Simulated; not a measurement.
# C2H2Cl2O: a spread of methods and bases

Aim: run C2H2Cl2O under a spread of inputs, and see what each costs and gives.

Program: an electronic-structure code, Gaussian basis. Level of theory: the settings change from run to run. These are calculated values, not measurements.

## (1) The relaxed structure

An earlier PBE0-D4 in a triple-zeta def2 set relaxation fixed the geometry.

SMILES `Cl[C@H]1O[C@@H]1Cl`, 7 atoms, charge 0, spin multiplicity 1.

Atoms are counted from 1 here; the program's logs count them from 0.

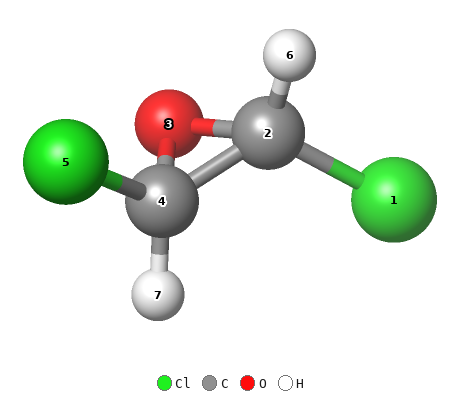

The structure; chlorine green, carbon grey, oxygen red, hydrogen white; atoms are numbered from 1 in the order of the file.

## (2) B97M-V/6-31G*

This run has atoms shaken by 0.08 Å, high accuracy.

in.yaml reads:

```yaml
crystal:
  periodic: [false, false, false]
  atoms:
    - {symbol: Cl, position_ang: [-1.886013, -0.436448, 1.145523]}
    - {symbol: C, position_ang: [-0.296288, 0.390163, 0.489713]}
    - {symbol: O, position_ang: [0.928499, -0.227234, 0.978981]}
    - {symbol: C, position_ang: [0.413268, -0.089223, -0.461849]}
    - {symbol: Cl, position_ang: [1.334165, 0.639528, -1.621779]}
    - {symbol: H, position_ang: [-0.465829, 1.381311, 0.480012]}
    - {symbol: H, position_ang: [0.254063, -1.222092, -0.782783]}
basis:
  gaussian: {orbitals: "6-31G*"}
hamiltonian: {xc: {name: B97M-V}}
accuracy: high
output: {forces: true}
```

On the command line:

```sh
$ dft run in.yaml --threads 2 --pin off --events-out ev --progress --plain --max-ram 4352MiB
```

Standard output, cut to the lines that bear on the results:

```text
Functional definition: B97M-V
  name "B97M-V"
  cite "Mardirossian & Head-Gordon, J. Chem. Phys. 142, 074111 (2015) doi:10.1063/1.4907719"
  cite "Becke, J. Chem. Phys. 107, 8554 (1997) doi:10.1063/1.475007"
  cite "Vydrov & Van Voorhis, J. Chem. Phys. 133, 244103 (2010) doi:10.1063/1.3521275"
  # Of w^i u^j: cxij and so on, Table III.
[...]
  gx(w, u) = cx00 + cx01*u + cx02*u^2 + (cx10 + cx11*u)*w
  gss(w, u) = css00 + css02*u^2 + css10*w + (css32*w^3 + css42*w^4)*u^2
  gos(w, u) = cos00 + cos01*u + cos03*u^3 + cos10*w + cos32*w^3*u^2
[...]
      + integral(e_c_pw_mod_opposite_spin*gos(b97_w_opposite, b97_u_opposite)) + vv10(b, c)
1885 factors; integrals over basis functions are off by at most 3.7e-9 eV
[...]
mean field -29187.92509147 eV, -1072.6364628252 hartree, gradient 4.5e-8 eV, S^2 0.000000; 0 other end points of the search recorded, 0 dependent functions left out
[...]
reference -29187.92509535 eV, -1072.6364629677 hartree; 28, 28 occupied and 59, 59 virtual orbitals, 1885 factors
Total energy: -29187.92509535 eV, -1072.6364629677 hartree
Atom 0 at    -1.886013    -0.436448     1.145523 Å, force     1.526136     0.763227    -0.899079 eV/Å
Atom 1 at    -0.296288     0.390163     0.489713 Å, force    -4.367703    -0.775586     7.549992 eV/Å
Atom 2 at     0.928499    -0.227234     0.978981 Å, force    -2.251310     2.283780    -2.102889 eV/Å
Atom 3 at     0.413268    -0.089223    -0.461849 Å, force     4.485844   -10.231969    -4.836581 eV/Å
Atom 4 at     1.334165     0.639528    -1.621779 Å, force     1.144866     1.778347    -1.322174 eV/Å
Atom 5 at    -0.465829     1.381311     0.480012 Å, force    -0.422943     3.606175     1.095817 eV/Å
Atom 6 at     0.254063    -1.222092    -0.782783 Å, force    -0.114890     2.576026     0.514914 eV/Å
Dipole moment:     0.024739     0.187242    -0.379953 e Å
```

It took 43 s on 2 threads of Arm Neoverse V1, shared host; peak memory 0.44 GiB.

Largest force 12.174 eV/Å, dipole 2.04 D.

## (3) CAM-B3LYP/cc-pVDZ

This run has unrestricted orbitals, a point charge of 1.00 e beside it.

in.yaml reads:

```yaml
crystal:
  periodic: [false, false, false]
  atoms:
    - {symbol: Cl, position_ang: [-1.856191, -0.468187, 1.077874]}
    - {symbol: C, position_ang: [-0.417986, 0.317237, 0.480375]}
    - {symbol: O, position_ang: [0.813134, -0.233071, 0.857176]}
    - {symbol: C, position_ang: [0.440261, -0.337988, -0.488348]}
    - {symbol: Cl, position_ang: [1.359624, 0.591508, -1.642966]}
    - {symbol: H, position_ang: [-0.494397, 1.398083, 0.519699]}
    - {symbol: H, position_ang: [0.216855, -1.335582, -0.849609]}
basis:
  gaussian: {orbitals: cc-pVDZ, point_charges: [{charge: 1.00, position_ang: [3.989, 0.845, -0.140]}]}
magnetization: {spin_polarized: true, initial_magnetization: 0}
hamiltonian: {xc: {name: CAM-B3LYP}}
```

Launched as before.

Standard output, cut to the lines that bear on the results:

```text
Functional definition: CAM-B3LYP
  name "CAM-B3LYP"
  cite "Yanai, Tew & Handy, Chem. Phys. Lett. 393, 51 (2004) doi:10.1016/j.cplett.2004.06.011"
  cite "Iikura, Tsuneda, Yanai & Hirao, J. Chem. Phys. 115, 3540 (2001) doi:10.1063/1.1383587"
  cite "Becke, Phys. Rev. A 38, 3098 (1988) doi:10.1103/PhysRevA.38.3098"
  cite "Lee, Yang & Parr, Phys. Rev. B 37, 785 (1988) doi:10.1103/PhysRevB.37.785"
  cite "Vosko, Wilk & Nusair, Can. J. Phys. 58, 1200 (1980) doi:10.1139/p80-159"
[...]
  # Exact exchange under (alpha + beta erf(omega r))/r, Becke's under what is left of 1/r.
[...]
865 factors; integrals over basis functions are off by at most 1.1e-3 eV
267 factors; integrals over basis functions are off by at most 6.4e-6 eV
[...]
mean field -29197.23663902 eV, -1072.9786558860 hartree, gradient 6.6e-5 eV, S^2 0.000000; 0 other end points of the search recorded, 0 dependent functions left out
reference -29197.23674422 eV, -1072.9786597522 hartree; 28, 28 occupied and 60, 60 virtual orbitals, 865 factors
Total energy: -29197.23674422 eV, -1072.9786597522 hartree
```

It took 3.4 s on 2 threads of Arm Neoverse V1, shared host; peak memory 0.42 GiB.

⟨S²⟩ 0.000.

## (4) r2SCANh/ANO-RCC-VTZP

Options: coordinates scaled by 0.92, high accuracy.

in.yaml reads:

```yaml
crystal:
  periodic: [false, false, false]
  atoms:
    - {symbol: Cl, position_ang: [-1.707696, -0.430732, 0.991644]}
    - {symbol: C, position_ang: [-0.384547, 0.291858, 0.441945]}
    - {symbol: O, position_ang: [0.748083, -0.214425, 0.788602]}
    - {symbol: C, position_ang: [0.405040, -0.310949, -0.449280]}
    - {symbol: Cl, position_ang: [1.250854, 0.544187, -1.511529]}
    - {symbol: H, position_ang: [-0.454845, 1.286237, 0.478123]}
    - {symbol: H, position_ang: [0.199507, -1.228736, -0.781640]}
basis:
  gaussian: {orbitals: ANO-RCC-VTZP}
hamiltonian: {xc: {name: r2SCANh}}
accuracy: high
output: {forces: true}
```

The command is unchanged.

Standard output, cut to the lines that bear on the results:

```text
Functional definition: r2SCANh
  name "r2SCANh"
  cite "Bursch, Neugebauer, Ehlert & Grimme, J. Chem. Phys. 156, 134105 (2022) doi:10.1063/5.0086040"
  cite "Furness, Kaplan, Ning, Perdew & Sun, J. Phys. Chem. Lett. 11, 8208 (2020) doi:10.1021/acs.jpclett.0c02405"
  cite "Furness, Kaplan, Ning, Perdew & Sun, J. Phys. Chem. Lett. 11, 9248 (2020) doi:10.1021/acs.jpclett.0c03077"
  parent r2scan
[...]
3468 factors; integrals over basis functions are off by at most 3.9e-9 eV
[...]
mean field -29274.04248841 eV, -1075.8012187905 hartree, gradient 1.7e-8 eV, S^2 0.000000; 0 other end points of the search recorded, 0 dependent functions left out
[...]
reference -29274.04248991 eV, -1075.8012188454 hartree; 28, 28 occupied and 158, 158 virtual orbitals, 3468 factors
Total energy: -29274.04248991 eV, -1075.8012188454 hartree
Relativity: scalar
Atom 0 at    -1.707696    -0.430732     0.991644 Å, force    -4.724878    -2.293127     1.921491 eV/Å
Atom 1 at    -0.384547     0.291858     0.441945 Å, force    -3.676369     2.554735     0.909358 eV/Å
Atom 2 at     0.748083    -0.214425     0.788602 Å, force     6.127561    -1.701477     6.579609 eV/Å
Atom 3 at     0.405040    -0.310949    -0.449280 Å, force     0.618814    -1.705726    -4.192477 eV/Å
Atom 4 at     1.250854     0.544187    -1.511529 Å, force     2.908911     2.797377    -3.871427 eV/Å
Atom 5 at    -0.454845     1.286237     0.478123 Å, force    -0.246385     3.940259    -0.053840 eV/Å
Atom 6 at     0.199507    -1.228736    -0.781640 Å, force    -1.007655    -3.592042    -1.292714 eV/Å
Dipole moment:    -0.104165     0.028924    -0.111849 e Å
```

Wall time 5.3 min (2 threads of Arm Neoverse V1, shared host); peak memory 1.3 GiB.

Largest force 9.151 eV/Å, dipole 0.75 D.

## (5) SPW92/ANO-RCC-VTZP

Set apart from the defaults: multiplicity 3, a grid of angular degree 11, high accuracy.

in.yaml reads:

```yaml
crystal:
  periodic: [false, false, false]
  atoms:
    - {symbol: Cl, position_ang: [-1.856191, -0.468187, 1.077874]}
    - {symbol: C, position_ang: [-0.417986, 0.317237, 0.480375]}
    - {symbol: O, position_ang: [0.813134, -0.233071, 0.857176]}
    - {symbol: C, position_ang: [0.440261, -0.337988, -0.488348]}
    - {symbol: Cl, position_ang: [1.359624, 0.591508, -1.642966]}
    - {symbol: H, position_ang: [-0.494397, 1.398083, 0.519699]}
    - {symbol: H, position_ang: [0.216855, -1.335582, -0.849609]}
basis:
  gaussian: {orbitals: ANO-RCC-VTZP, final_grid: {core_spheres: 5, valence_spheres: 4, degree: 11}}
magnetization: {spin_polarized: true, initial_magnetization: 2}
hamiltonian: {xc: {name: SPW92}}
accuracy: high
output: {forces: true}
```

Same command.

Standard output, cut to the lines that bear on the results:

```text
Functional definition: SPW92
  name "SPW92"
  cite "Dirac, Proc. Camb. Phil. Soc. 26, 376 (1930) doi:10.1017/S0305004100016108"
  cite "Slater, Phys. Rev. 81, 385 (1951) doi:10.1103/PhysRev.81.385"
  cite "Perdew & Wang, Phys. Rev. B 45, 13244 (1992) doi:10.1103/PhysRevB.45.13244"
[...]
3492 factors; integrals over basis functions are off by at most 3.6e-9 eV
[...]
mean field -29158.73436750 eV, -1071.5637235057 hartree, gradient 7.9e-9 eV, S^2 2.001427; 9 other end points of the search recorded, 0 dependent functions left out
[...]
reference -29158.73437198 eV, -1071.5637236704 hartree; 29, 27 occupied and 157, 159 virtual orbitals, 3492 factors
Total energy: -29158.73437198 eV, -1071.5637236704 hartree
Relativity: scalar
Atom 0 at    -1.856191    -0.468187     1.077874 Å, force    -2.878589    -1.385020     1.286648 eV/Å
Atom 1 at    -0.417986     0.317237     0.480375 Å, force     1.776436     1.412180    -0.134654 eV/Å
Atom 2 at     0.813134    -0.233071     0.857176 Å, force     0.308506    -0.085665     0.331265 eV/Å
Atom 3 at     0.440261    -0.337988    -0.488348 Å, force    -0.664626    -1.720903     1.328486 eV/Å
Atom 4 at     1.359624     0.591508    -1.642966 Å, force     1.880932     1.662046    -2.357906 eV/Å
Atom 5 at    -0.494397     1.398083     0.519699 Å, force    -0.206339     0.367624    -0.151675 eV/Å
Atom 6 at     0.216855    -1.335582    -0.849609 Å, force    -0.216320    -0.250262    -0.302164 eV/Å
Dipole moment:    -0.081139     0.022531    -0.087125 e Å
```

Wall time 4.1 min (2 threads of Arm Neoverse V1, shared host); peak memory 1.3 GiB.

Largest force 3.444 eV/Å, dipole 0.58 D, ⟨S²⟩ 2.001.

## (6) rPW86-PBE/6-31G*

Options: charge +1, multiplicity 2, atoms shaken by 0.03 Å, D3(BJ) with three-body dispersion.

in.yaml reads:

```yaml
crystal:
  periodic: [false, false, false]
  atoms:
    - {symbol: Cl, position_ang: [-1.866795, -0.504635, 1.061758]}
    - {symbol: C, position_ang: [-0.429344, 0.307528, 0.461309]}
    - {symbol: O, position_ang: [0.863508, -0.229306, 0.869337]}
    - {symbol: C, position_ang: [0.410731, -0.337738, -0.492842]}
    - {symbol: Cl, position_ang: [1.330342, 0.587003, -1.615859]}
    - {symbol: H, position_ang: [-0.495983, 1.374858, 0.549975]}
    - {symbol: H, position_ang: [0.254279, -1.319800, -0.837884]}
basis:
  gaussian: {orbitals: "6-31G*"}
total_charge: 1
magnetization: {spin_polarized: true, initial_magnetization: 1}
hamiltonian: {xc: {name: rPW86-PBE}, dispersion: d3bjatm}
output: {forces: true}
```

Same command.

Standard output, cut to the lines that bear on the results:

```text
Functional definition: rPW86-PBE
  name "rPW86-PBE"
  cite "Murray, Lee & Langreth, J. Chem. Theory Comput. 5, 2754 (2009) doi:10.1021/ct900365q"
  cite "Perdew, Burke & Ernzerhof, Phys. Rev. Lett. 77, 3865 (1996) doi:10.1103/PhysRevLett.77.3865"
  parent pbe
[...]
1003 factors; their error is unknown
[...]
mean field -29215.04600406 eV, -1073.6331379797 hartree, gradient 1.2e-5 eV, S^2 0.751398; 10 other end points of the search recorded, 0 dependent functions left out
[...]
reference -29215.04608093 eV, -1073.6331408049 hartree; 28, 27 occupied and 59, 60 virtual orbitals, 1003 factors
Total energy: -29215.21046545 eV, -1073.6391818244 hartree
Atom 0 at    -1.866795    -0.504635     1.061758 Å, force     0.114473     0.027682    -0.340192 eV/Å
Atom 1 at    -0.429344     0.307528     0.461309 Å, force    -1.392258     0.694749     3.282783 eV/Å
Atom 2 at     0.863508    -0.229306     0.869337 Å, force    -1.014660     0.298340    -0.790310 eV/Å
Atom 3 at     0.410731    -0.337738    -0.492842 Å, force     2.964205    -0.724023    -0.911199 eV/Å
Atom 4 at     1.330342     0.587003    -1.615859 Å, force     0.176340     0.430680    -0.592529 eV/Å
Atom 5 at    -0.495983     1.374858     0.549975 Å, force    -0.193707     0.735449    -0.103160 eV/Å
Atom 6 at     0.254279    -1.319800    -0.837884 Å, force    -0.654393    -1.462877    -0.545394 eV/Å
Dipole moment:    -0.164072     0.049038    -0.223869 e Å
```

Wall time 17 s (2 threads of Arm Neoverse V1, shared host); peak memory 0.42 GiB.

Largest force 3.633 eV/Å, ⟨S²⟩ 0.751.

(Part 1 of 2 ends here.)
